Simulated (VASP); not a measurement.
## CsPbCl3: band edges, masses and strain

The runs below take CsPbCl3 at its given cell and follow the band edges through several levels. The start is a cell from a database of measured crystal structures.

Main program and level: VASP 6.6.1; PBEsol; plane waves and PAW (Cs_sv, Pb_d, Cl), in the first sound run; inputs show where later runs differ.

## (1) The structure

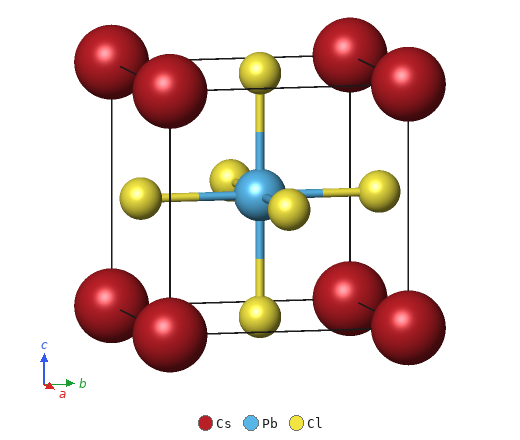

The starting structure, seen slightly off an axis (caesium red, lead blue, chlorine yellow). Some periodic images of atoms are drawn too.

## (2) Relaxation of the atoms

The cell is kept as given; the atoms are relaxed first, so that no residual force shifts the band edges.

Contents of INCAR:

```
SYSTEM = CsPbCl3
PREC = Accurate
ENCUT = 400
EDIFF = 1E-06
NELM = 100
ISMEAR = 0
SIGMA = 0.02
LREAL = .FALSE.
ALGO = Normal
GGA = PS
NBANDS = 28
LORBIT = 11
LWAVE = .FALSE.
LCHARG = .FALSE.
KPAR = 4
IBRION = 2
NSW = 40
ISIF = 2
EDIFFG = -0.005
```

Contents of POSCAR:

```
CsPbCl3
1.0
    5.6050000000      0.0000000000      0.0000000000
    0.0000000000      5.6050000000      0.0000000000
    0.0000000000      0.0000000000      5.6050000000
Cs Pb Cl
1 1 3
Direct
    0.0000000000      0.0000000000      0.0000000000
    0.5000000000      0.5000000000      0.5000000000
    0.5000000000      0.5000000000      0.0000000000
    0.0000000000      0.5000000000      0.5000000000
    0.5000000000      0.0000000000      0.5000000000
```

Contents of KPOINTS:

```
Automatic mesh
0
Gamma
6 6 6
0 0 0
```

Potentials, in the order of the species: Cs_sv, Pb_d and Cl (PBE family, release 64).

Launch:

```
$ mpirun -np 4 vasp_std
```

The program printed:

```text
[banner, memory and clock lines left out]
running    4 mpi-ranks, on    1 nodes
 distrk:  each k-point on    1 cores,    4 groups
 distr:  one band on    1 cores,    1 groups

 POSCAR found type information on POSCAR CsPbCl
 POSCAR found :  3 types and       5 ions
|                                                                             |
|               ----> ADVICE to this user running VASP <----                  |
|                                                                             |
|     You enforced a specific xc type in the INCAR file but a different       |
|     [... a line on the potential file left out ...]
|     I HOPE YOU KNOW WHAT YOU ARE DOING!                                     |
|                                                                             |

 LDA part: xc-table for (Slater+PW92), standard interpolation
 POSCAR, INCAR and KPOINTS ok, starting setup
 FFT: planning ... GRIDC
 FFT: planning ... GRID_SOFT
 FFT: planning ... GRID
 WAVECAR not read
 entering main loop
       N       E                     dE             d eps       ncg     rms          rms(c)
DAV:   1     0.371326490240E+03    0.37133E+03   -0.17118E+04  1120   0.119E+03
DAV:   2     0.236870694047E+02   -0.34764E+03   -0.33662E+03  1360   0.302E+02
DAV:   3    -0.175256255813E+02   -0.41213E+02   -0.40676E+02  1400   0.115E+02
DAV:   4    -0.190323910790E+02   -0.15068E+01   -0.15021E+01  1500   0.278E+01
DAV:   5    -0.190799293943E+02   -0.47538E-01   -0.47502E-01  1484   0.404E+00    0.536E+00
DAV:   6    -0.184086933100E+02    0.67124E+00   -0.13379E+00  1548   0.128E+01    0.336E+00
DAV:   7    -0.183750843308E+02    0.33609E-01   -0.49795E-01  1652   0.436E+00    0.158E+00
DAV:   8    -0.183836235714E+02   -0.85392E-02   -0.65484E-02  1568   0.211E+00    0.249E-01
DAV:   9    -0.183831350175E+02    0.48855E-03   -0.13232E-02  1704   0.950E-01    0.124E-01
DAV:  10    -0.183835311979E+02   -0.39618E-03   -0.13752E-03  1388   0.241E-01    0.398E-02
DAV:  11    -0.183836032816E+02   -0.72084E-04   -0.15478E-04  1576   0.950E-02    0.999E-03
DAV:  12    -0.183836073717E+02   -0.40902E-05   -0.26202E-05  1476   0.604E-02    0.417E-03
DAV:  13    -0.183836073349E+02    0.36840E-07   -0.20803E-06  1256   0.137E-02
   1 F= -.18383607E+02 E0= -.18383607E+02  d E =-.183836E+02
 curvature:   0.00 expect dE= 0.000E+00 dE for cont linesearch  0.000E+00
 trial: gam= 0.00000 g(F)=  0.000E+00 g(S)=  0.000E+00 ort = 0.000E+00 (trialstep = 0.100E+01)
 search vector abs. value=  0.100E-09
 reached required accuracy - stopping structural energy minimisation
```

Run time: 25 s. Hardware: 4 MPI ranks of Intel Xeon 6975P-C (Granite Rapids), shared host; peak memory 1.1 GiB; 88 s of CPU time.

The logs omit lines about the potential files and the build; timing stands in the text.

OUTCAR, selected parts (step 2):

```text
ion  position               nearest neighbor table
   1  0.000  0.000  0.000-
   2  0.500  0.500  0.500-   3 2.80   4 2.80   5 2.80   3 2.80   5 2.80   4 2.80
   3  0.500  0.500  0.000-   2 2.80   2 2.80
   4  0.000  0.500  0.500-   2 2.80   2 2.80
   5  0.500  0.000  0.500-   2 2.80   2 2.80

  LATTYP: Found a simple cubic cell.
 ALAT       =     5.6050000000

 Subroutine GETGRP returns: Found 48 space group operations
 (whereof 48 operations were pure point group operations)

The static configuration has the point symmetry O_h .

 Found     20 irreducible k-points:

   k-points           NKPTS =     20   k-points in BZ     NKDIM =     20   number of bands    NBANDS=     28

   dimension x,y,z NGX =    40 NGY =   40 NGZ =   40
   dimension x,y,z NGXF=    80 NGYF=   80 NGZF=   80

   ENCUT  =  400.0 eV  29.40 Ry    5.42 a.u.   9.14  9.14  9.14*2*pi/ulx,y,z

   NELECT =      44.0000    total number of electrons

 k-points in reciprocal lattice and weights: Automatic mesh
   0.00000000  0.00000000  0.00000000       0.005
   0.16666667  0.00000000  0.00000000       0.028
   0.33333333  0.00000000  0.00000000       0.028
   0.50000000  0.00000000  0.00000000       0.014
   0.16666667  0.16666667  0.00000000       0.056
   0.33333333  0.16666667  0.00000000       0.111
   0.50000000  0.16666667  0.00000000       0.056
   0.33333333  0.33333333  0.00000000       0.056
   0.50000000  0.33333333  0.00000000       0.056
[...]
0.50000000  0.50000000  0.33333333       0.028
   0.50000000  0.50000000  0.50000000       0.005

 average (electrostatic) potential at core
       1 -49.1193       2 -95.1077       3 -93.5843       4 -93.5843       5 -93.5843

 E-fermi :   1.7958

 k-point     1 :       0.0000    0.0000    0.0000
  band No.  band energies     occupation
    ...
     18      -0.9277      2.00000
     19      -0.9277      2.00000
     20      -0.8192      2.00000
     21      -0.8192      2.00000
     22      -0.8192      2.00000
     23       4.9177      0.00000
     24       5.9134      0.00000
     25       5.9134      0.00000
     26       6.8157      0.00000
     27       6.8157      0.00000
    ...

 k-point     2 :       0.1667    0.0000    0.0000
  band No.  band energies     occupation
    ...
     18      -0.9536      2.00000
     19      -0.9536      2.00000
     20      -0.8475      2.00000
     21      -0.8475      2.00000
     22      -0.8116      2.00000
     23       5.1795      0.00000
     24       6.0995      0.00000
     25       6.1115      0.00000
     26       6.8992      0.00000
     27       6.8997      0.00000
    ...

 k-point     3 :       0.3333    0.0000    0.0000
  band No.  band energies     occupation
    ...
     18      -1.0050      2.00000
     19      -1.0050      2.00000
     20      -0.9042      2.00000
     21      -0.9042      2.00000
     22      -0.4791      2.00000
     23       5.3598      0.00000
     24       6.0256      0.00000
     25       6.5683      0.00000
     26       6.6637      0.00000
     27       6.9658      0.00000
    ...

  Total        0.1675677      0.1675677      0.1675677     -0.0000000     -0.0000000      0.0000000
  in kB        1.5246635      1.5246635      1.5246635     -0.0000000     -0.0000000      0.0000000
  external PRESSURE =       1.5246635 kB  Pullay stress =       0.0000000 kB

  energy-cutoff  :      400.00
  volume of cell :      176.09
      direct lattice vectors                 reciprocal lattice vectors
     5.605000000  0.000000000  0.000000000     0.178412132  0.000000000  0.000000000
     0.000000000  5.605000000  0.000000000     0.000000000  0.178412132  0.000000000
     0.000000000  0.000000000  5.605000000     0.000000000  0.000000000  0.178412132

 POSITION                                       TOTAL-FORCE (eV/Angst)
 -----------------------------------------------------------------------------------
      0.00000      0.00000      0.00000         0.000000      0.000000      0.000000
      2.80250      2.80250      2.80250         0.000000      0.000000      0.000000
      2.80250      2.80250      0.00000         0.000000      0.000000      0.000000
      0.00000      2.80250      2.80250         0.000000      0.000000      0.000000
      2.80250      0.00000      2.80250         0.000000      0.000000      0.000000
 -----------------------------------------------------------------------------------
    total drift:                                0.000000      0.000000     -0.000000

  FREE ENERGIE OF THE ION-ELECTRON SYSTEM (eV)
  ---------------------------------------------------
  free  energy   TOTEN  =       -18.3836073349 eV

  energy  without entropy=      -18.3836073349  energy(sigma->0) =      -18.38360733

 reached required accuracy - stopping structural energy minimisation

 total charge
# of ion       s       p       d       tot
------------------------------------------
    1        1.848   4.701   0.012   6.560
    2        1.505   0.453   9.859  11.816
    3        1.591   3.497   0.000   5.087
    4        1.591   3.497   0.000   5.087
    5        1.591   3.497   0.000   5.087
--------------------------------------------------
tot          8.124  15.643   9.870  33.638

[... 3 further parts left out ...]
```

The gap is read on the k-mesh alone, so it is an upper bound where the band edges lie off the mesh. The PAW data sets were made with PBE, which is usual practice but a small mismatch for other functionals. The run keeps the 48 symmetry operations of its start, so it cannot find a distortion of lower symmetry.

The forces vanish from the start, and no atom moves.

Numbers from this step:

```
SCF cycles                     : 13
electrons                      : 44
bands                          : 28
irreducible k-points           : 20
symmetry operations            : 48
free energy (TOTEN)            : -18.38 eV
Fermi energy                   : 1.796 eV
pressure                       : 0.1525 GPa
metallic                       : no
valence top at k               : 0.5, 0.5, 0.5
conduction bottom at k         : 0.5, 0.5, 0.5
least direct gap at k          : 0.5, 0.5, 0.5
gap on the k-mesh              : 1.808 eV
least direct gap on the k-mesh : 1.808 eV
```

## (3) Bands on a dense mesh

A dense even mesh and a path are solved together, since either alone can miss a band edge.

Changes to INCAR since step 2:

```diff
@@ -10,3 +10,3 @@
 GGA = PS
-NBANDS = 28
+NBANDS = 37
 LORBIT = 11
@@ -15,5 +15,2 @@
 KPAR = 4
-IBRION = 2
-NSW = 40
 ISIF = 2
-EDIFFG = -0.005
```

POSCAR is that of step 2.

Contents of KPOINTS:

```
Automatic mesh
0
Gamma
8 8 8
0 0 0
```

Contents of KPOINTS_OPT:

```
Line mode
24
Line-mode
Reciprocal
  0.00000000   0.00000000   0.00000000 GAMMA
  0.00000000   0.50000000   0.00000000 X

  0.00000000   0.50000000   0.00000000 X
  0.50000000   0.50000000   0.00000000 M

  0.50000000   0.50000000   0.00000000 M
  0.00000000   0.00000000   0.00000000 GAMMA

  0.00000000   0.00000000   0.00000000 GAMMA
  0.50000000   0.50000000   0.50000000 R

  0.50000000   0.50000000   0.50000000 R
  0.00000000   0.50000000   0.00000000 X

  0.50000000   0.50000000   0.00000000 M
  0.50000000   0.50000000   0.50000000 R
```

Launch:

```
$ mpirun -np 4 vasp_std
```

The program printed:

```text
[banner, memory and clock lines left out]
running    4 mpi-ranks, on    1 nodes
 distrk:  each k-point on    1 cores,    4 groups
 distr:  one band on    1 cores,    1 groups

 POSCAR found type information on POSCAR CsPbCl
 POSCAR found :  3 types and       5 ions
 [... a notice as in an earlier step ...]

 LDA part: xc-table for (Slater+PW92), standard interpolation
 POSCAR, INCAR and KPOINTS ok, starting setup
 FFT: planning ... GRIDC
 FFT: planning ... GRID_SOFT
 FFT: planning ... GRID
 WAVECAR not read
 entering main loop
       N       E                     dE             d eps       ncg     rms          rms(c)
DAV:   1     0.357708673606E+03    0.35771E+03   -0.16390E+04  2590   0.895E+02
DAV:   2     0.238015065871E+02   -0.33391E+03   -0.30969E+03  2988   0.243E+02
DAV:   3    -0.175862951831E+02   -0.41388E+02   -0.40829E+02  3380   0.968E+01
DAV:   4    -0.190225620306E+02   -0.14363E+01   -0.14325E+01  3053   0.221E+01
DAV:   5    -0.190804783993E+02   -0.57916E-01   -0.57904E-01  3433   0.412E+00    0.534E+00
DAV:   6    -0.184103616561E+02    0.67012E+00   -0.93831E-01  3647   0.977E+00    0.324E+00
DAV:   7    -0.183776677666E+02    0.32694E-01   -0.41144E-01  3801   0.333E+00    0.165E+00
DAV:   8    -0.183873314197E+02   -0.96637E-02   -0.61667E-02  3347   0.170E+00    0.286E-01
DAV:   9    -0.183848680233E+02    0.24634E-02   -0.11971E-02  4072   0.832E-01    0.116E-01
DAV:  10    -0.183853985891E+02   -0.53057E-03   -0.16116E-03  3048   0.220E-01    0.502E-02
DAV:  11    -0.183854361999E+02   -0.37611E-04   -0.96847E-05  3302   0.547E-02    0.116E-02
DAV:  12    -0.183854381360E+02   -0.19361E-05   -0.22817E-05  3166   0.496E-02    0.387E-03
DAV:  13    -0.183854383461E+02   -0.21010E-06   -0.22033E-06  3201   0.104E-02
   1 F= -.18385438E+02 E0= -.18385438E+02  d E =-.952808E-12
 Start KPOINTS_OPT (optional k-point list driver)
k-point batch [1-35\144]
       N       E                     dE             ncg
DAV:   1     0.126401146996E+04   -0.14491E+05     2590
DAV:   2    -0.103735928882E+05   -0.11638E+05     2900
DAV:   3    -0.118790177196E+05   -0.15054E+04     3335
DAV:   4    -0.119379176596E+05   -0.58900E+02     2990
DAV:   5    -0.119402411924E+05   -0.23235E+01     3457
DAV:   6    -0.119403439991E+05   -0.10281E+00     3478
DAV:   7    -0.119403465789E+05   -0.25798E-02     3689
DAV:   8    -0.119403466014E+05   -0.22488E-04     3155
DAV:   9    -0.119403466018E+05   -0.38180E-06     1988
[...]
k-point batch [141-144\144]
       N       E                     dE             ncg
DAV:   1     0.273520448542E+05   -0.40090E+04      296
DAV:   2     0.260430108219E+05   -0.13090E+04      322
DAV:   3     0.258716816791E+05   -0.17133E+03      360
DAV:   4     0.258636438753E+05   -0.80378E+01      352
DAV:   5     0.258633123843E+05   -0.33149E+00      359
DAV:   6     0.258632981311E+05   -0.14253E-01      417
DAV:   7     0.258632979621E+05   -0.16904E-03      377
DAV:   8     0.258632979598E+05   -0.22739E-05      377
DAV:   9     0.258632979598E+05   -0.49884E-07      257
```

Run time: 2.3 min. Hardware: 4 MPI ranks; peak memory 1.5 GiB.

OUTCAR, selected parts (step 3):

```text
The static configuration has the point symmetry O_h .

 Found     35 irreducible k-points:

   k-points           NKPTS =     35   k-points in BZ     NKDIM =     35   number of bands    NBANDS=     37

   NELECT =      44.0000    total number of electrons

 E-fermi :   1.7935

 k-point     1 :       0.0000    0.0000    0.0000
  band No.  band energies     occupation
    ...
     18      -0.9282      2.00000
     19      -0.9282      2.00000
     20      -0.8198      2.00000
     21      -0.8198      2.00000
     22      -0.8198      2.00000
     23       4.9176      0.00000
     24       5.9133      0.00000
     25       5.9133      0.00000
     26       6.8156      0.00000
     27       6.8156      0.00000
    ...

 k-point     2 :       0.1250    0.0000    0.0000
  band No.  band energies     occupation
    ...
     18      -0.9434      2.00000
     19      -0.9434      2.00000
     20      -0.8363      2.00000
     21      -0.8363      2.00000
     22      -0.8213      2.00000
     23       5.0697      0.00000
     24       6.0198      0.00000
     25       6.0274      0.00000
     26       6.8681      0.00000
     27       6.8681      0.00000
    ...

  Total        0.1580378      0.1580378      0.1580378      0.0000000     -0.0000000      0.0000000
  in kB        1.4379528      1.4379528      1.4379528      0.0000000     -0.0000000      0.0000000
  external PRESSURE =       1.4379528 kB  Pullay stress =       0.0000000 kB

  FREE ENERGIE OF THE ION-ELECTRON SYSTEM (eV)
  ---------------------------------------------------
  free  energy   TOTEN  =       -18.3854383461 eV

  energy  without entropy=      -18.3854383461  energy(sigma->0) =      -18.38543835

 total charge
# of ion       s       p       d       tot
------------------------------------------
    1        1.848   4.701   0.012   6.560
    2        1.504   0.454   9.859  11.817
    3        1.591   3.496   0.000   5.087
    4        1.591   3.496   0.000   5.087
    5        1.591   3.496   0.000   5.087
--------------------------------------------------
tot          8.124  15.643   9.870  33.638

[... 7 parts as in an earlier step ...]

[... 6 further parts left out ...]
```

This step gave:

| Property | Result |
| --- | --- |
| bands | 37 |
| irreducible k-points | 35 |
| free energy (TOTEN) | -18.39 eV |
| Fermi energy | 1.794 eV |
| pressure | 0.1438 GPa |
| least gap on mesh and path | 1.808 eV |
| least direct gap on mesh and path | 1.808 eV |

The electronic bands at the labelled points (eV, zero at the valence-band top; v1 is the highest filled band, c1 the lowest empty one):

```csv
point,v4,v3,v2,v1,c1,c2,c3,c4
Γ,-2.64,-2.53,-2.53,-2.53,3.21,4.20,4.20,5.10
X,-2.74,-2.64,-2.64,-1.69,2.93,4.59,5.13,5.25
M,-2.83,-2.76,-2.21,-0.82,2.41,2.41,4.84,5.31
Γ,-2.64,-2.53,-2.53,-2.53,3.21,4.20,4.20,5.10
R,-2.20,-2.20,-2.20,0.00,1.81,1.81,1.81,4.99
X,-2.74,-2.64,-2.64,-1.69,2.93,4.59,5.13,5.25
jump to M,-2.83,-2.76,-2.21,-0.82,2.41,2.41,4.84,5.31
R,-2.20,-2.20,-2.20,0.00,1.81,1.81,1.81,4.99
```

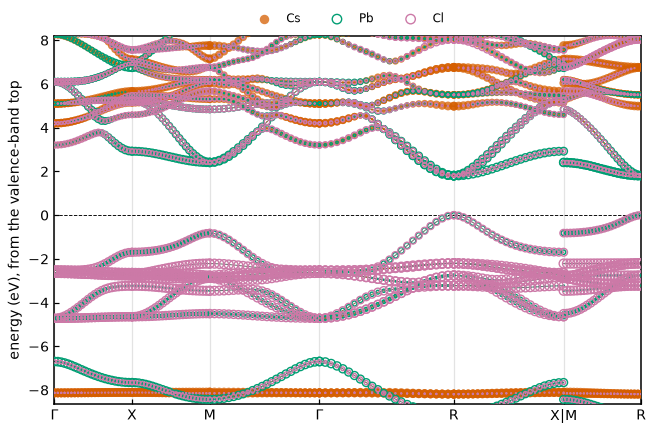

Electronic bands along the path; dots are coloured as in the legend, and their area grows with the weight.

The path shows a direct gap of 1.81 eV (valence top at R, conduction bottom at R).

(Part 1 of 8 ends here.)

[Lines on the potential files, build, host, timing and source positions are cut from VASP's logs without a mark.]

[Logs are printed without paths, hosts, clocks, repeated set-up lines and the standing remarks that a program may print on its own settings, such as how far it seeks lower states.]

[Hosts, paths, dates, database ids (printed as entryN), source tags and the programs' standing remarks are cut or masked in the printed files.]

[In band tables of VASP the shares of atoms and orbitals are scaled to a sum of 1 inside the atoms' spheres.]
